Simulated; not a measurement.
# How the magnetic order of EuGa₂ melts

EuGa₂, hexagonal, space group P6/mmm (No. 191); a = 4.345 Å and c = 4.520 Å. Classical Heisenberg spins (800 of them), simulated by Monte Carlo with exchange couplings computed with PBEsol with a Hubbard term (U − J = 6.0 eV on Eu, a chosen value on which the result depends).

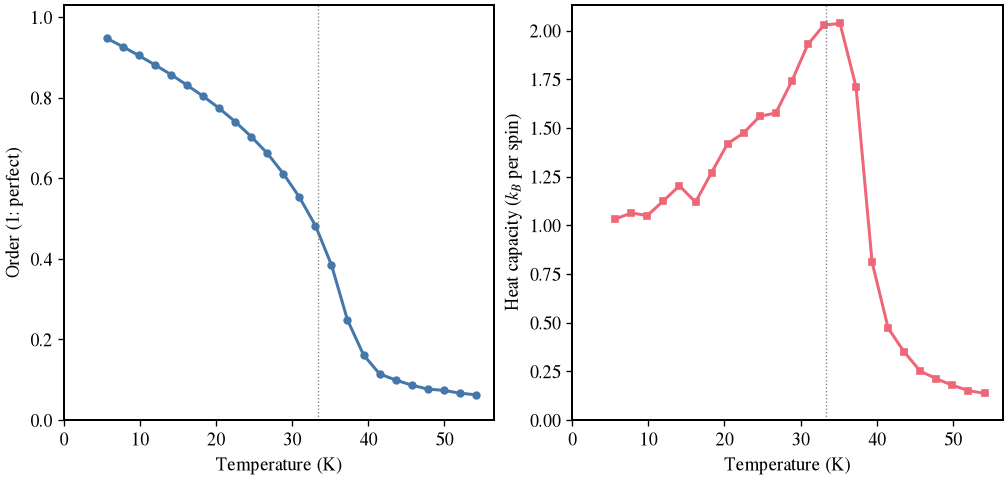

The heat capacity peaks near 33 K, where the ferromagnetic order breaks down; the grid of temperatures makes this uncertain by some 2 K. Mean-field theory with the same couplings puts the transition at 44 K, about 30 % higher, because it leaves out the fluctuations of neighbouring spins. Couplings and temperature belong to the order that was computed; the real material may order differently. Above the peak a little order remains because the simulated piece of crystal is finite, and the scatter of the points is statistical. Towards low temperature the heat capacity tends to one k_B per spin, not to zero: the spins are classical vectors.

Cost of the run (SCF, exchange couplings and bands, from a saved state, PBEsol+U, spin-polarised, EuGa2, 3 atoms, k-mesh 10×10×10, cutoff 420 eV): 5.4 min of wall time on 4 threads of Arm Neoverse V1, shared host. The earlier runs whose files it reads are not counted.
